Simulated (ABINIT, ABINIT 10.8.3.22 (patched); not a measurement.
# How slowly RPA converges: BaO (Fm-3m)

Aim: the RPA correlation energy of BaO (Fm-3m) as bands and response cutoff rise.

Method: LDA and many-body steps on it, plane waves, in ABINIT 10.8.3.22 (patched build).

The database entry behind the starting cell differs from later determinations by our own check (about 0.7 % short), so it need not match the best structure at ambient conditions.

### Step 1. The starting structure

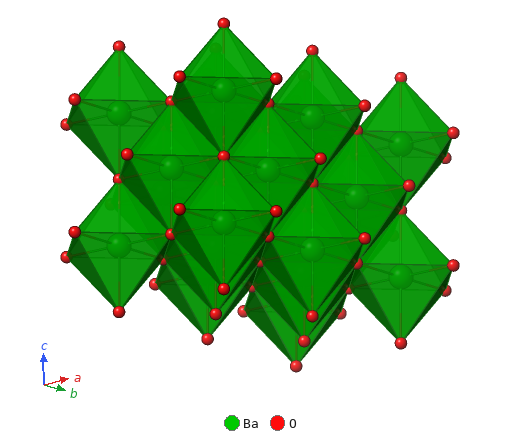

The cell as given, from a free direction (barium green, oxygen red). 1×2×1 cells are drawn. This picture shows the conventional cell, with its axes. Some periodic images of atoms are drawn too.

As a file:

```cif
data_structure
_symmetry_space_group_name_H-M 'P 1'
_symmetry_Int_Tables_number 1
_cell_length_a 3.8891
_cell_length_b 3.8891
_cell_length_c 3.8891
_cell_angle_alpha 60.000
_cell_angle_beta 60.000
_cell_angle_gamma 60.000
_cell_volume 41.59
loop_
_atom_site_label
_atom_site_type_symbol
_atom_site_fract_x
_atom_site_fract_y
_atom_site_fract_z
_atom_site_occupancy
Ba1 Ba 0.00000 0.00000 0.00000 1
O2 O 0.50000 0.50000 0.50000 1
```

The cell and positions come from the Crystallography Open Database and are kept as given unless a step says otherwise. Spin-orbit coupling is left out unless a step names it.

### Step 2. Empty states on the mesh, 4×4×4 mesh, 199 bands

This step: ABINIT 10.8.3.22 (patched build); DFT, LDA, plane waves, norm-conserving pseudopotentials.

The sums over transitions need many empty states on a uniform mesh; this step solves for them.

The input, run.abi:

```
acell 3*1.0 Angstrom
rprim 
  -0.000000000000 2.750000000000 2.750000000000
  2.750000000000 -0.000000000000 2.750000000000
  2.750000000000 2.750000000000 -0.000000000000
ntypat 2
znucl 56 8
natom 2
typat 1 2
xred 
  0.000000000000 0.000000000000 0.000000000000
  0.500000000000 0.500000000000 0.500000000000
pp_dirpath "pseudos"
pseudos "Ba.upf, O.upf"
ecut 36
ngkpt 4 4 4
nshiftk 1
shiftk 0 0 0
kptopt 1
chksymbreak 0
iscf -2
irdden 1
istwfk *1
nband 199
nbdbuf 18
tolwfr 1e-09
nstep 60
prtvol 0
indata_prefix "in"
outdata_prefix "out"
tmpdata_prefix "tmp"
```

Command:

```sh
$ abinit run.abi > log
```

Numbers of over 12 decimals in the logs are rounded to 6 here.

What it wrote:

```text
.Version 10.8.3.22 of ABINIT. v10.8.2 released Aug 2026.

 Symmetries : space group Fm -3 m (#225); Bravais cF (face-center cubic)
[... echo of the input left out ...]
== DATASET  1 ==================================================================
-   mpi_nproc: 1, omp_nthreads: -1 (-1 if OMP is not activated)

--- !DatasetInfo
iteration_state: {dtset: 1, }
dimensions: {natom: 2, nkpt: 8, mband: 199, nsppol: 1, nspinor: 1, nspden: 1, mpw: 2914, }
cutoff_energies: {ecut:  36.0, pawecutdg:  -1.0, }
electrons: {nelect:   1.60000000E+01, charge:   0.00000000E+00, occopt:   1.00000000E+00, tsmear:   1.00000000E-02, }

 Real(R)+Recip(G) space primitive vectors, cartesian coordinates (Bohr,Bohr^-1):
 R(1)=  0.0000000  5.1967468  5.1967468  G(1)= -0.0962140  0.0962140  0.0962140
 R(2)=  5.1967468  0.0000000  5.1967468  G(2)=  0.0962140 -0.0962140  0.0962140
 R(3)=  5.1967468  5.1967468  0.0000000  G(3)=  0.0962140  0.0962140 -0.0962140
 Unit cell volume ucvol=  2.8068854E+02 bohr^3
 Angles (23,13,12)=  6.00000000E+01  6.00000000E+01  6.00000000E+01 degrees

 getcut: wavevector=  0.0000  0.0000  0.0000  ngfft=  40  40  40
         ecut(hartree)=     36.000   => boxcut(ratio)=   2.01510

--- Pseudopotential description ------------------------------------------------
- Ba Generated using ONCVPSP code by D. R. Hamann
- 56.00000  10.00000  180309                  znucl, zion, pspdat
12 -1012 2 -1 1912                            pspcod,pspxc,lmax,lloc,mmax
     nproj     2     2     2
  pspatm : epsatm=   25.95172157
         --- l  ekb(1:nproj) -->
             0    6.668455    0.685657
             1    5.046948    0.410312
             2    2.551809    0.419281
 pspatm: atomic psp has been read  and splines computed

- O Generated using ONCVPSP code by D. R. Hamann
-  8.00000   6.00000  201201                  znucl, zion, pspdat
12 -1012 2 -1 926                             pspcod,pspxc,lmax,lloc,mmax
     nproj     2     2     1
  pspatm : epsatm=    6.27558587
         --- l  ekb(1:nproj) -->
[...]
2   -1.033686
 pspatm: atomic psp has been read  and splines computed

--------------------------------------------------------------------------------

================================================================================
 prteigrs : about to open file out_EIG
 Non-SCF case, kpt    1 (  0.00000  0.00000  0.00000), residuals and eigenvalues=
  5.65E-11  5.48E-11  4.10E-11  4.68E-11  1.61E-10  2.39E-10  3.47E-10  4.72E-10
  1.42E-10  4.34E-11  7.31E-11  2.17E-10  2.86E-11  2.29E-10  1.15E-10  1.13E-10
  2.18E-10  5.71E-10  6.90E-11  9.13E-11  4.84E-10  3.98E-11  9.28E-11  3.66E-10
[...]
6.55E-04  1.08E-04  3.15E-06  7.42E-06  3.91E-04  3.49E-06  1.06E-05
 -7.4914E-01 -3.4096E-01 -1.7546E-01 -1.7546E-01 -1.7546E-01  1.8349E-01
  1.8349E-01  1.8349E-01  3.2599E-01  3.7068E-01  3.7068E-01  3.7068E-01
  4.5780E-01  4.5780E-01  5.3982E-01  8.6013E-01  8.6013E-01  8.6013E-01
[...]
5.7639E+00  5.7642E+00  5.7949E+00  5.7949E+00  5.7951E+00  5.7973E+00
  5.7983E+00  5.8176E+00  5.8302E+00  5.8302E+00  5.8353E+00  5.8435E+00
  5.8435E+00
 prteigrs : prtvol=0 or 1, do not print more k-points.

--- !ResultsGS
iteration_state: {dtset: 1, }
comment   : Summary of ground state results
lattice_vectors:
- [ -0.0000000,   5.1967468,   5.1967468, ]
- [  5.1967468,  -0.0000000,   5.1967468, ]
- [  5.1967468,   5.1967468,  -0.0000000, ]
lattice_lengths: [   7.34931,    7.34931,    7.34931, ]
lattice_angles: [ 60.000,  60.000,  60.000, ] # degrees, (23, 13, 12)
lattice_volume:   2.8068854E+02
convergence: {deltae:  0.000E+00, res2:  0.000E+00, residm:  9.916E-10, diffor:  0.000E+00, }
etotal    :  -4.47870849E+01
entropy   :   0.00000000E+00
fermie    :   2.00147958E-01
cartesian_stress_tensor: null
pressure_GPa: null
xred      :
- [  0.0000E+00,   0.0000E+00,   0.0000E+00, Ba]
- [  5.0000E-01,   5.0000E-01,   5.0000E-01,  O]
cartesian_forces: null
force_length_stats: {min: null, max: null, mean: null, }

 Integrated electronic density in atomic spheres:
 ------------------------------------------------
 Atom  Sphere_radius  Integrated_density
[...]
================================================================================

 ----iterations are completed or convergence reached----

 Mean square residual over all n,k,spin=   31.915E-11; max=  99.156E-11
 reduced coordinates (array xred) for    2 atoms
       0.000000000000      0.000000000000      0.000000000000
       0.500000000000      0.500000000000      0.500000000000

 cartesian coordinates (angstrom) at end:
    1      0.000000     0.000000     0.000000
    2      2.750000     2.750000     2.750000
 length scales=  1.889726125908  1.889726125908  1.889726125908 bohr
              =  1.000000000000  1.000000000000  1.000000000000 angstroms
 prteigrs : about to open file out_EIG
 Eigenvalues (hartree) for nkpt=   8  k points:
 kpt#   1, nband=199, wtk=  0.01563, kpt=  0.0000  0.0000  0.0000 (reduced coord)
[...]
5.28201    5.28201    5.44778    5.44778    5.44778    5.57099    5.57099    5.57099
   5.69240    5.76387    5.76387    5.76418    5.79492    5.79492    5.79508    5.79729
   5.79827    5.81763    5.83024    5.83024    5.83529    5.84347    5.84347
 prteigrs : prtvol=0 or 1, do not print more k-points.

== END DATASET(S) ==============================================================
================================================================================

 -outvars: echo values of variables after computation  --------
            nband         199
             nkpt           8
          spgroup         225
 [... the other variables as echoed above ...]

 Calculation completed.
```

Wall time 2.2 min (1 MPI rank of Arm Neoverse V2, shared host); peak memory 0.14 GiB.

Numbers from this step:

```yaml
gap: 1.801 eV
k_of_the_valence_top: 0.5, 0.5, 0
k_of_the_conduction_bottom: 0.5, 0.5, 0
least_direct_gap: 1.801 eV
k_points_computed: 8
lowest_point_of_the_top_converged_band_above_the_valence_top: 135.3154 eV
```

On this mesh the gap is 1.801 eV.

The density comes from a self-consistent run that is not shown.

### Step 3. RPA energy: 4×4×4 mesh, 36 bands, screening to 54.4 eV

The RPA dielectric matrix is built and inverted for each q.

This step: RPA screening on LDA, plane waves, norm-conserving pseudopotentials.

run.abi: that of step 2 with these lines changed.

```diff
@@ -20,10 +20,15 @@
 chksymbreak 0
-iscf -2
-irdden 1
 istwfk *1
-nband 199
-nbdbuf 18
-tolwfr 1e-09
-nstep 60
-prtvol 0
+occopt 1
+irdwfk 1
+optdriver 3
+nband 36
+ecuteps 2
+inclvkb 2
+awtr 1
+symchi 1
+gwcalctyp 1
+nfreqre 0
+nfreqim 8
+gwrpacorr 1
 indata_prefix "in"
```

Command:

```sh
$ abinit run.abi > log
```

What it wrote:

```text
.Version 10.8.3.22 of ABINIT. v10.8.2 released Aug 2026.

 Symmetries : space group Fm -3 m (#225); Bravais cF (face-center cubic)
[... echo of the input left out ...]
== DATASET  1 ==================================================================
-   mpi_nproc: 1, omp_nthreads: -1 (-1 if OMP is not activated)

--- !DatasetInfo
iteration_state: {dtset: 1, }
dimensions: {natom: 2, nkpt: 8, mband: 36, nsppol: 1, nspinor: 1, nspden: 1, mpw: 2914, }
cutoff_energies: {ecut:  36.0, pawecutdg:  -1.0, }
electrons: {nelect:   1.60000000E+01, charge:   0.00000000E+00, occopt:   1.00000000E+00, tsmear:   1.00000000E-02, }

 SCREENING: Calculation of the susceptibility and dielectric matrices

 Based on a program developped by R.W. Godby, V. Olevano, G. Onida, and L. Reining.
 Incorporated in ABINIT by V. Olevano, G.-M. Rignanese, and M. Torrent.
.Using double precision arithmetic ; gwpc =  8

[... cell and pseudopotentials left out ...]
--------------------------------------------------------------------------------

 ==== K-mesh for the wavefunctions ====
 Number of points in the irreducible wedge :     8
[... list of points left out ...]
 Together with 48 symmetry operations and time-reversal symmetry
 yields    64 points in the full Brillouin Zone.

 ==== Q-mesh for the screening function ====
 Number of points in the irreducible wedge :     8
[... list of points left out ...]
 Together with 48 symmetry operations and time-reversal symmetry
 yields    64 points in the full Brillouin Zone.

 setmesh: FFT mesh size selected  =    24x   24x   24
          total number of points  =        13824

 vcoul_init : cutoff-mode = AUXILIARY_FUNCTION
 q-points for optical limit:   1
     1)      0.000010    0.000020    0.000030

- screening: taking advantage of time-reversal symmetry
- Maximum band index for partially occupied states nbvw = 8
- Remaining bands to be divided among processors   nbcw = 28
- Number of bands treated by each node ~28

 Number of electrons calculated from density =   16.0000; Expected =   16.0000
 average of density, n =  0.057003
 r_s =    1.6119
 omega_plasma =   23.0305 [eV]

 calculating chi0 at frequencies [eV] :
  1    0.000000E+00    0.000000E+00
  2    0.000000E+00    1.343289E+03
  3    0.000000E+00    2.404413E+02
[...]
8    0.000000E+00    3.079585E+00
  9    0.000000E+00    5.512287E-01

--------------------------------------------------------------------------------
  q-point number  1        q = ( 0.000000, 0.000000, 0.000000) [r.l.u.]
--------------------------------------------------------------------------------
[... chi0 elements left out ...]
  [... further frequencies ...]

 For q-point:  0.000010 0.000020 0.000030
  dielectric constant =   4.3987
  dielectric constant without local fields =   4.8117

  Average fulfillment of the sum rule on Im[epsilon] for q-point    1 :     56.95  [%]
[... wings left out ...]
  q-point number  2        q = ( 0.250000, 0.000000, 0.000000) [r.l.u.]
--------------------------------------------------------------------------------
[... chi0 elements left out ...]
  [... further frequencies ...]

  Average fulfillment of the sum rule on Im[epsilon] for q-point    2 :     78.20  [%]

 [... 6 further q-points ...]
```

Run time: 8.6 s. Hardware: 1 MPI rank; peak memory 0.15 GiB.

Numbers from this step:

- ε∞ with local fields, on this mesh, along the program's q direction: 4.399
- the same without local fields: 4.812
- plasma frequency: 23.03 eV
- plane waves in the screening matrix: 27
- RPA correlation energy: -8.784 eV

Local fields lower ε∞ by 9 %. On a Γ-centred mesh this coarse the value itself is usually too large, while a short band sum pulls it down.

### Step 4. RPA energy: 4×4×4 mesh, 69 bands, screening to 89.8 eV

run.abi: that of step 3 with these lines changed.

```diff
@@ -24,4 +24,4 @@
 optdriver 3
-nband 36
-ecuteps 2
+nband 69
+ecuteps 3.3
 inclvkb 2
```

Command:

```sh
$ abinit run.abi > log
```

What it wrote:

```text
.Version 10.8.3.22 of ABINIT. v10.8.2 released Aug 2026.

 Symmetries : space group Fm -3 m (#225); Bravais cF (face-center cubic)
[... echo of the input left out ...]
== DATASET  1 ==================================================================
-   mpi_nproc: 1, omp_nthreads: -1 (-1 if OMP is not activated)

--- !DatasetInfo
iteration_state: {dtset: 1, }
dimensions: {natom: 2, nkpt: 8, mband: 69, nsppol: 1, nspinor: 1, nspden: 1, mpw: 2914, }
cutoff_energies: {ecut:  36.0, pawecutdg:  -1.0, }
electrons: {nelect:   1.60000000E+01, charge:   0.00000000E+00, occopt:   1.00000000E+00, tsmear:   1.00000000E-02, }

 SCREENING: Calculation of the susceptibility and dielectric matrices

 Based on a program developped by R.W. Godby, V. Olevano, G. Onida, and L. Reining.
 Incorporated in ABINIT by V. Olevano, G.-M. Rignanese, and M. Torrent.
.Using double precision arithmetic ; gwpc =  8

[... cell and pseudopotentials left out ...]
--------------------------------------------------------------------------------

 ==== K-mesh for the wavefunctions ====
 Number of points in the irreducible wedge :     8
[...]
- Number of bands treated by each node ~61

 Number of electrons calculated from density =   16.0000; Expected =   16.0000
 average of density, n =  0.057003
 r_s =    1.6119
 omega_plasma =   23.0305 [eV]

 calculating chi0 at frequencies [eV] :
  1    0.000000E+00    0.000000E+00
  2    0.000000E+00    1.343289E+03
  3    0.000000E+00    2.404413E+02
[...]
8    0.000000E+00    3.079585E+00
  9    0.000000E+00    5.512287E-01

--------------------------------------------------------------------------------
  q-point number  1        q = ( 0.000000, 0.000000, 0.000000) [r.l.u.]
--------------------------------------------------------------------------------
[... chi0 elements left out ...]
  [... further frequencies ...]

 For q-point:  0.000010 0.000020 0.000030
  dielectric constant =   4.3729
  dielectric constant without local fields =   4.8287

  Average fulfillment of the sum rule on Im[epsilon] for q-point    1 :     75.94  [%]
[... wings left out ...]
  q-point number  2        q = ( 0.250000, 0.000000, 0.000000) [r.l.u.]
--------------------------------------------------------------------------------
[... chi0 elements left out ...]
  [... further frequencies ...]

  Average fulfillment of the sum rule on Im[epsilon] for q-point    2 :     89.00  [%]

 [... 6 further q-points ...]
```

Wall time 21 s (1 MPI rank); peak memory 0.23 GiB.

This step gave:

```
ε∞ with local fields, on this mesh, along the program's q direction : 4.373
the same without local fields                                       : 4.829
plasma frequency                                                    : 23.03 eV
plane waves in the screening matrix                                 : 65
RPA correlation energy                                              : -14.21 eV
```

### Step 5. RPA energy: 4×4×4 mesh, 120 bands, screening to 136.1 eV

run.abi: that of step 4 with these lines changed.

```diff
@@ -24,4 +24,4 @@
 optdriver 3
-nband 69
-ecuteps 3.3
+nband 120
+ecuteps 5
 inclvkb 2
```

Command:

```sh
$ abinit run.abi > log
```

What it wrote:

```text
.Version 10.8.3.22 of ABINIT. v10.8.2 released Aug 2026.

 Symmetries : space group Fm -3 m (#225); Bravais cF (face-center cubic)
[... echo of the input left out ...]
== DATASET  1 ==================================================================
-   mpi_nproc: 1, omp_nthreads: -1 (-1 if OMP is not activated)

--- !DatasetInfo
iteration_state: {dtset: 1, }
dimensions: {natom: 2, nkpt: 8, mband: 120, nsppol: 1, nspinor: 1, nspden: 1, mpw: 2914, }
cutoff_energies: {ecut:  36.0, pawecutdg:  -1.0, }
[...]
[... chi0 elements left out ...]
  [... further frequencies ...]

 For q-point:  0.000010 0.000020 0.000030
  dielectric constant =   4.3449
  dielectric constant without local fields =   4.8324

  Average fulfillment of the sum rule on Im[epsilon] for q-point    1 :     85.47  [%]
[... wings left out ...]
  q-point number  2        q = ( 0.250000, 0.000000, 0.000000) [r.l.u.]
--------------------------------------------------------------------------------
[... chi0 elements left out ...]
  [... further frequencies ...]

  Average fulfillment of the sum rule on Im[epsilon] for q-point    2 :     95.14  [%]

 [... 6 further q-points ...]
```

The job ended after 86 s (1 MPI rank; peak memory 0.41 GiB).

Numbers from this step:

- ε∞ with local fields, on this mesh, along the program's q direction: 4.345
- the same without local fields: 4.832
- plasma frequency: 23.03 eV
- plane waves in the screening matrix: 169
- RPA correlation energy: -18.81 eV

### Step 6. RPA energy: 4×4×4 mesh, 181 bands, screening to 179.6 eV

run.abi: that of step 5 with these lines changed.

```diff
@@ -24,4 +24,4 @@
 optdriver 3
-nband 120
-ecuteps 5
+nband 181
+ecuteps 6.6
 inclvkb 2
```

Command:

```sh
$ abinit run.abi > log
```

What it wrote:

```text
.Version 10.8.3.22 of ABINIT. v10.8.2 released Aug 2026.

 Symmetries : space group Fm -3 m (#225); Bravais cF (face-center cubic)
[... echo of the input left out ...]
== DATASET  1 ==================================================================
-   mpi_nproc: 1, omp_nthreads: -1 (-1 if OMP is not activated)

--- !DatasetInfo
iteration_state: {dtset: 1, }
dimensions: {natom: 2, nkpt: 8, mband: 181, nsppol: 1, nspinor: 1, nspden: 1, mpw: 2914, }
cutoff_energies: {ecut:  36.0, pawecutdg:  -1.0, }
[...]
[... chi0 elements left out ...]
  [... further frequencies ...]

 For q-point:  0.000010 0.000020 0.000030
  dielectric constant =   4.3407
  dielectric constant without local fields =   4.8333

  Average fulfillment of the sum rule on Im[epsilon] for q-point    1 :     91.67  [%]
[... wings left out ...]
  q-point number  2        q = ( 0.250000, 0.000000, 0.000000) [r.l.u.]
--------------------------------------------------------------------------------
[... chi0 elements left out ...]
  [... further frequencies ...]

  Average fulfillment of the sum rule on Im[epsilon] for q-point    2 :     98.91  [%]

 [... 6 further q-points ...]
```

It took 4.2 min on 1 MPI rank; peak memory 0.75 GiB.

Numbers from this step:

* ε∞ with local fields, on this mesh, along the program's q direction: 4.341
* the same without local fields: 4.833
* plasma frequency: 23.03 eV
* plane waves in the screening matrix: 259
* RPA correlation energy: -20.85 eV

### Step 7. RPA energy: 4×4×4 mesh, 69 bands, screening to 136.1 eV, 2 frequencies

run.abi: that of step 6 with these lines changed.

```diff
@@ -24,4 +24,4 @@
 optdriver 3
-nband 181
-ecuteps 6.6
+nband 69
+ecuteps 5
 inclvkb 2
@@ -31,3 +31,3 @@
 nfreqre 0
-nfreqim 8
+nfreqim 2
 gwrpacorr 1
```

Command:

```sh
$ abinit run.abi > log
```

What it wrote:

```text
.Version 10.8.3.22 of ABINIT. v10.8.2 released Aug 2026.

 Symmetries : space group Fm -3 m (#225); Bravais cF (face-center cubic)
[... echo of the input left out ...]
== DATASET  1 ==================================================================
-   mpi_nproc: 1, omp_nthreads: -1 (-1 if OMP is not activated)

--- !DatasetInfo
iteration_state: {dtset: 1, }
dimensions: {natom: 2, nkpt: 8, mband: 69, nsppol: 1, nspinor: 1, nspden: 1, mpw: 2914, }
cutoff_energies: {ecut:  36.0, pawecutdg:  -1.0, }
[...]
[... chi0 elements left out ...]
  [... further frequencies ...]

 For q-point:  0.000010 0.000020 0.000030
  dielectric constant =   4.3421
  dielectric constant without local fields =   4.8287

  Average fulfillment of the sum rule on Im[epsilon] for q-point    1 :     72.33  [%]
[... wings left out ...]
  q-point number  2        q = ( 0.250000, 0.000000, 0.000000) [r.l.u.]
--------------------------------------------------------------------------------
[... chi0 elements left out ...]
  [... further frequencies ...]

  Average fulfillment of the sum rule on Im[epsilon] for q-point    2 :     87.46  [%]

 [... 6 further q-points ...]
```

Wall time 30 s (1 MPI rank); peak memory 0.27 GiB.

Numbers from this step:

| Property | Result |
| --- | --- |
| ε∞ with local fields, on this mesh, along the program's q direction | 4.342 |
| the same without local fields | 4.829 |
| plasma frequency | 23.03 eV |
| plane waves in the screening matrix | 169 |
| RPA correlation energy | -16.10 eV |

### Step 8. The rungs together

Times are wall times on 1 MPI rank of Arm Neoverse V2, shared host, good to a factor of about two.

| bands | cutoff (eV) | plane waves | frequencies | E_c (eV/atom) | time |
| --- | --- | --- | --- | --- | --- |
| 36 | 54.4 | 27 | 8 | -4.392 | 8.6 s |
| 69 | 89.8 | 65 | 8 | -7.107 | 21 s |
| 120 | 136.1 | 169 | 8 | -9.403 | 86 s |
| 181 | 179.6 | 259 | 8 | -10.424 | 4.2 min |
| 69 | 136.1 | 169 | 2 | -8.051 | 30 s |

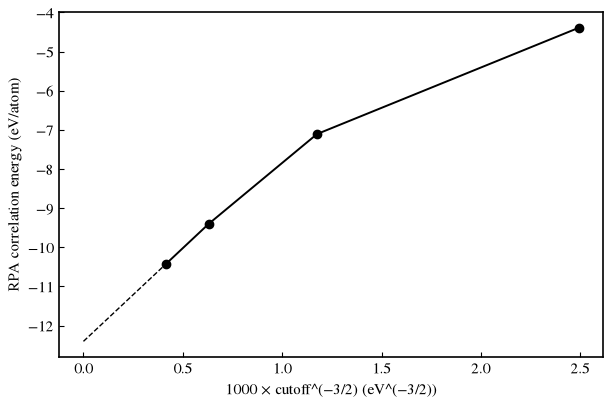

Correlation energy against the cutoff to the power −3/2; dashed, the line to the limit.

### Step 9. Summary of results

* 4×4×4 mesh, 36 bands, screening to 54.4 eV: -4.392 eV/atom
* 4×4×4 mesh, 69 bands, screening to 89.8 eV: -7.107 eV/atom
* 4×4×4 mesh, 120 bands, screening to 136.1 eV: -9.403 eV/atom
* 4×4×4 mesh, 181 bands, screening to 179.6 eV: -10.424 eV/atom
* limit by the two highest rungs: -12.40 eV/atom

**Reading.** Rows off the diagonal of bands and cutoff are checks and stay out of the ladder. The energy is still falling: −1.021 eV/atom over the last rung. A line in cutoff^(−3/2) puts the limit near -12.40 eV/atom, 19 % beyond the top rung; the pair below gives -12.06, so the estimate is rough. The value holds the valence electrons of these pseudopotentials alone, on one mesh; differences between structures converge far faster than the total.

[Paths, hosts, dates, memory and timing lines, banners, echoed tables and standing remarks are left out of the program output.]

[Logs are printed without paths, hosts, clocks, repeated set-up lines and the standing remarks that a program may print on its own settings, such as how far it seeks lower states.]

[Runs of the session that timed out or met a known fault of the program may be left out.]

[Hosts, paths, dates, database ids (printed as entryN), source tags and the programs' standing remarks are cut or masked in the printed files.]

[G0W0 gaps are taken among the corrected bands and points alone; a level outside them can change the order at an edge.]

[Where the unnamed code stands beside ABINIT at settings called matched, ABINIT's density can come from a denser mesh and the files from another edition; pairs whose starting gaps differed by over 0.03 eV were left out, so agreement reads better than it is.]
